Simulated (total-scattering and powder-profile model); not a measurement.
# G(r) of NaVF₃ with X-rays and with neutrons

NaVF₃ (space group Pm3̄m, No. 221), a = 4.168 Å (computed by DFT). Both functions were computed from this structure, cut at Q = 30 Å⁻¹.

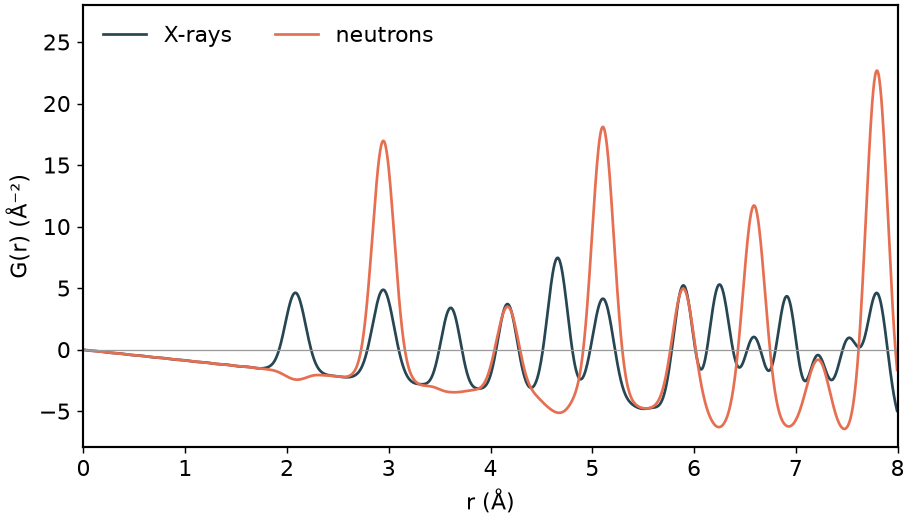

Every pair of atoms contributes at the same distance to both curves, but not with the same weight, since it counts by the product of what both atoms scatter. V–V pairs, nearest at 4.17 Å, have a weight of 3.55 with X-rays and 0.01 with neutrons (1 would be a pair of average scatterers). X-rays weigh atoms by their electrons (V 23, Na 11 and F 9), neutrons by nuclear scattering lengths (V −0.4 fm, Na 3.6 fm and F 5.7 fm). Whether NaVF₃ takes this structure at room conditions isn't tested here.
